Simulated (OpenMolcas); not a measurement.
**Run report: GaCl, geometry relaxation (part 1 of 4)**

The run: geometry relaxation of GaCl, SMILES [Cl][Ga]. Method and program: B3LYP/6-31G*, RKS (OpenMolcas 26.06).

The geometry comes from this level: PBE0-D4/def2-TZVP.

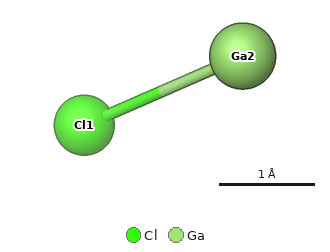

*The structure as given in the input (ball-and-stick view, seen at an oblique angle; atoms are numbered from 1 in the order of the input). Sticks mark near contacts.*

Bond lengths as drawn: Cl–Ga 2.22 Å.

## Results in brief

```tsv
quantity	value
outcome	converged
total energy	−2384.899193 hartree
basis functions	54
HOMO	−7.42 eV
LUMO	−1.98 eV
dipole moment	2.66 debye
zero-point energy	0.000779 hartree
wavenumbers, lowest and highest	342 cm⁻¹
hardware	1 thread of AMD EPYC (Zen 3), 192 GiB of memory available, shared host
wall time	46 s
peak memory	0.39 GiB
```

## Input
```
&GATEWAY
BasLib=$CurrDir
Coord
2
bohr
Cl     0.00000000     0.00000000    -0.04452195
Ga     0.00000000     0.00000000     4.14258202
Basis=6-31Gs
Group=NoSym
>>> EXPORT MOLCAS_MAXITER=50
>>> Do While
&SEWARD
&SCF
KSDFT=B3LYP
PrOrbitals=0
&SLAPAF
>>> EndDo
>>> COPY $Project.Opt.xyz $CurrDir/final.xyz
>>> COPY $Project.slapaf.h5 $CurrDir/final.slapaf.h5
&MCKINLEY
```

Run as:
```bash
export MOLCAS_MEM=1860
pymolcas calc.inp > calc.log
```

## What the program printed
```
--- Start Module: gateway ---

                                              &GATEWAY

                       available to each process: 1.9 GB of memory, 1 thread

 Basis Set     1 Label: CL.6-31GS
 Basis set is read from library:.
 basistype.tbl is not found

 Basis Set     2 Label: GA.6-31GS
 Basis set is read from library:.
 basistype.tbl is not found

++    Symmetry information:
      ---------------------

                    Character Table for C1

                             E
                    a        1  x, y, xy, Rz, z, xz, Ry, yz, Rx, I
--

++    Basis set information:
      ----------------------

      Basis set label: CL.6-31GS.........

      Electronic valence basis set:
      ------------------
      Associated Effective Charge  17.000000 au
      Associated Actual Charge     17.000000 au
      Nuclear Model: Point charge

      Shell  nPrim  nBasis  Cartesian Spherical Contaminant
         s      16       4        X
         p      10       3        X
         d       1       1        X

      Basis set label: GA.6-31GS.........

      Electronic valence basis set:
      ------------------
      Associated Effective Charge  31.000000 au
      Associated Actual Charge     31.000000 au
      Nuclear Model: Point charge

      Shell  nPrim  nBasis  Cartesian Spherical Contaminant
         s      22       5        X
         p      16       4        X
         d       5       3        X
--

++    Molecular structure info:
      -------------------------

                    ************************************************
                    **** Cartesian Coordinates / bohr, angstrom ****
                    ************************************************

     Center  Label                x              y              z                     x              y              z
        1      CL1              0.000000       0.000000      -0.044522              0.000000       0.000000      -0.023560
        2      GA2              0.000000       0.000000       4.142582              0.000000       0.000000       2.192160
--

            Nuclear Potential Energy            125.86264964 au

--- Stop Module: gateway /rc=_RC_ALL_IS_WELL_ ---

>>> EXPORT MOLCAS_MAXITER = 50

--- Start Module: seward ---

                                              &SEWARD

                       available to each process: 1.9 GB of memory, 1 thread

               SEWARD will generate:
                  Multipole Moment integrals up to order  2
                  Kinetic Energy integrals
                  Nuclear Attraction integrals (point charge)
                  One-Electron Hamiltonian integrals
                  Velocity integrals
                  Orbital angular momentum around (  0.0000   0.0000   2.7333 )
                  Velocity quadrupole around (  0.0000   0.0000   2.7333 )
                  Two-Electron Repulsion integrals

                   Integrals are discarded if absolute value <: 1.00E-14
                   Integral cutoff threshold is set to       <: 1.00E-16

            Nuclear Potential Energy            125.86264964 au

      Basis set specifications :
      Symmetry species         a
      Basis functions           54

--- Stop Module: seward /rc=_RC_ALL_IS_WELL_ ---
--- Module seward spent 1 second ---

--- Start Module: scf ---

                                                &SCF

                       available to each process: 1.9 GB of memory, 1 thread

 ###############################################################################
 ###     Minimized-density-differences option turned off!                    ###
 ###############################################################################
++    Input section:
      --------------

      Header of the integral files:

      Cartesian coordinates in angstrom:
      -----------------------------------------------------
      No.  Label        X            Y            Z
      -----------------------------------------------------
       1   CL1        0.00000000   0.00000000  -0.02356000
       2   GA2        0.00000000   0.00000000   2.19216000
      -----------------------------------------------------
      Nuclear repulsion energy =  125.86264964
--

++    Orbital specifications:
      -----------------------

      Symmetry species               1
                                     a
      Frozen orbitals                0
      Occupied orbitals             24
      Secondary orbitals            30
      Deleted orbitals               0
      Total number of orbitals      54
      Number of basis functions     54
--

      Molecular charge                           0.000

      Numerical integration parameters
      --------------------------------
      Radial quadrature type:                         MHL
      Size of radial grid:                            75
      Lebedev angular grid:                           29
      Angular grid pruned with the crowding factor:  3.00E+00
                                 and fading factor:  6.00E+00
      Screening threshold for integral computation:   1.00E-11
      Radial quadrature accuracy:                     1.00E-25
      Maximum batch size:                             128
      AO values are stored on disk
      The same grid will be used for all iterations.

      DFT functional specifications
      -----------------------------
      Using Libxc version: 6.2.2
      Please cite the following reference:
      S. Lehtola, C. Steigemann, M. J.T. Oliveira, and M. A.L. Marques.,  SoftwareX 7, 1–5 (2018) doi:10.1016/j.softx.2017.11.002

      * B3LYP

++    Optimization specifications:
      ----------------------------

      SCF Algorithm: Conventional
      D(i)-D(i-1) density differences are used
      Number of density matrices in core                 5
      Maximum number of NDDO SCF iterations            400
      Maximum number of HF SCF iterations              400
      Threshold for SCF energy change             1.00E-09
      Threshold for density matrix                1.00E-04
      Threshold for Fock matrix                   1.50E-04
      Threshold for linear dependence             1.00E-09
      Threshold at which DIIS is turned on        1.50E-01
      Maximum depth in the DIIS procedure                5
      Maximum depth in the BFGS Hessian update          30
      Threshold at which QNR/C2DIIS is turned on  7.50E-02
      Threshold for Norm(delta) (QNR/C2DIIS)      1.00E-03
      All orbitals punched on: SCFORB
--

      Input vectors read from INPORB
      Orbital file label: *Guess orbitals

++ Convergence information
                                   B3LYP      iterations: Energy and convergence statistics

Iter     Tot. B3LYP      One-elec.       Two-elec.     Energy      Max Dij or  Max Fij      DNorm      TNorm      AccCon     Time
         Energy          Energy          Energy        Change      Delta Norm                                                in Sec.

 The total and one-electron energies are shifted by a value of      2000. a.u.

   1  -384.637921093 -1658.756702077  1148.256131340   0.00E+00    2.80E-01*   1.66E+00*    1.24E+01   4.92E+02   None         0.
   2  -384.853272881 -1645.752894316  1135.036971791  -2.15E-01*   1.76E-01*   1.06E-01*    4.45E+00   4.89E+02   EDIIS        0.
   3  -384.833534084 -1661.785435995  1151.089252267   1.97E-02*   2.72E-02*   5.99E-02*    8.21E-01   4.92E+02   EDIIS        0.
   4  -384.898344471 -1653.423844987  1142.662850872  -6.48E-02*   9.33E-03*   4.33E-03*    1.41E-01   4.91E+02   c2DIIS       0.
   5  -384.898749676 -1653.031810480  1142.270411160  -4.05E-04*   1.28E-02*   2.72E-03*    6.52E-02   4.91E+02   QNRc2DIIS    0.
   6  -384.898746510 -1652.773480780  1142.012084625   3.17E-06*   6.93E-03*   2.26E-03*    6.17E-02   4.91E+02   QNRc2DIIS    0.
   7  -384.898844335 -1652.921125498  1142.159631519  -9.78E-05*   1.16E-03*   6.17E-04*    3.19E-02   4.91E+02   QNRc2DIIS    0.
   8  -384.898848230 -1652.912170607  1142.150672734  -3.89E-06*   2.04E-05    9.65E-06     5.26E-03   4.91E+02   QNRc2DIIS    0.
   9  -384.898848230 -1652.912524957  1142.151027082  -6.31E-10    6.17E-06    3.41E-06     1.82E-04   4.91E+02   QNRc2DIIS    0.

       Convergence after   9 Iterations
--

 *****************************************************************************************************************************
 *                                             SCF/KS-DFT Program, Final results                                             *
 *                                                       Final Results                                                       *
 *****************************************************************************************************************************

::    Total KS-DFT energy                           -2384.8988482303
      One-electron energy                           -3652.9125249568
      Two-electron energy                            1142.1510270824
      Nuclear repulsion energy                        125.8626496442
      Kinetic energy (interpolated)                  2379.4943877790
      Virial theorem                                    1.0022712642
      Total spin, S(S+1)                                0.0000000000
      Total spin, S                                     0.0000000000
      Max non-diagonal density matrix element           0.0000046803
      Max non-diagonal Fock matrix element              0.0000011145

      No orbitals printed

++    Molecular charges:
      ------------------

      Mulliken charges per centre
      ---------------------------

                CL1     GA2
      Total   17.2505 30.7495

      N-E     -0.2505  0.2505

      Total electronic charge=   48.000000

      Total            charge=   -0.000000
--

++    Molecular properties:
      ---------------------

      Charge (e):
                      =   -0.0000
      Dipole Moment (debye):
      Origin of the operator (angstrom)=    0.0000    0.0000    1.4464
                   X= -1.7189E-14               Y= -7.8150E-15               Z=  2.3575E+00           Total=  2.3575E+00
      Quadrupole Moment (debye*angstrom):
      Origin of the operator (angstrom)=    0.0000    0.0000    1.4464
                  XX= -2.7417E+01              XY=  1.0948E-14              XZ= -9.9269E-15              YY= -2.7417E+01
                  YZ= -4.1579E-15              ZZ= -3.2431E+01
      In traceless form (debye*angstrom)
                  XX=  2.5070E+00              XY=  1.6422E-14              XZ= -1.4890E-14              YY=  2.5070E+00
                  YZ= -6.2368E-15              ZZ= -5.0139E+00
--

--- Stop Module: scf /rc=_RC_ALL_IS_WELL_ ---
--- Module scf spent 2 seconds ---

--- Start Module: slapaf ---

                                              &SLAPAF

                       available to each process: 1.9 GB of memory, 1 thread

--- Stop Module: slapaf /rc=_RC_INVOKED_OTHER_MODULE_ ---

--- Start Module: alaska ---

                                              &ALASKA

                       available to each process: 1.9 GB of memory, 1 thread

                     Threshold for contributions to the gradient: 1.000E-07

                    ********************************************
                    * Symmetry Adapted Cartesian Displacements *
                    ********************************************

           Irreducible representation : a
           Basis function(s) of irrep: x, y, xy, Rz, z, xz, Ry, yz, Rx, I

 Basis Label        Type   Center Phase
   1   CL1          x         1     1
   2   CL1          y         1     1
   3   CL1          z         1     1
   4   GA2          x         2     1
   5   GA2          y         2     1
   6   GA2          z         2     1

                     No automatic utilization of translational and rotational invariance of the energy is employed.

 Rotational correction to the DFT gradient is turned off due to close-to-degeneracy problems!

 DFT contribution computed for a moving grid.

 Conventional ERI gradients!

 **************************************************
 *              Molecular gradients               *
 **************************************************

  Irreducible representation: a
 ------------------------------------------------------------------------------------------
                              X                       Y                       Z
 ------------------------------------------------------------------------------------------
  CL1               4.20808890338263E-16    1.07290377208663E-16    8.94923060813113E-03
  GA2              -4.23519395769486E-16   -1.05162736324262E-16   -8.94923060813824E-03
 ------------------------------------------------------------------------------------------

--- Stop Module: alaska /rc=_RC_ALL_IS_WELL_ ---
--- Module alaska spent 2 seconds ---

--- Start Module: slapaf ---

                                              &SLAPAF

                       available to each process: 1.9 GB of memory, 1 thread

++       Slapaf input parameters:
         ------------------------

 Maximum number of iterations:                50
 Convergence test a la Schlegel.
 Convergence criterion on gradient/para.<=: 3.0E-04
 Convergence criterion on step/parameter<=: 3.0E-04
 Convergence criterion on energy change <=: 0.0E+00
 Parameters for step-restricted optimization
 Maximum step length (initial seed):       3.00E-01

 -RFO activated with parameters:
   Maximum number of data points used in RFO:      5
 Line search is performed

 -Optimization for minimum.
  Optimization method: RS-RFO.

 -Initial Hessian guessed by Hessian Model Function (HMF).
  HMF augmented with weak interactions.

 -Hessian update method: Broyden-Fletcher-Goldfarb-Shanno
  Maximum number of points in Hessian update:  5

 -Relaxation will be done on non-redundant internal coordinates, based on
  force constant weighted redundant internal coordinates.

--

 ******************************************
 * Statistics of the internal coordinates *
 ******************************************
 Translations and Rotations:         0
 Bonds                     :         1
 Angles                    :         0
 Torsions                  :         0
 Out-of-plane angles       :         0

**********************************************************************************************************************
*                                    Energy Statistics for Geometry Optimization                                     *
**********************************************************************************************************************
                       Energy     Grad      Grad              Step                 Estimated   Geom       Hessian
Iter      Energy       Change     Norm      Max    Element    Max     Element     Final Energy Update Update   Index
  1  -2384.89884823  0.00000000 0.012656  0.008949 nrc001   0.025378  nrc001    -2384.89896179 RS-RFO  None      0
```
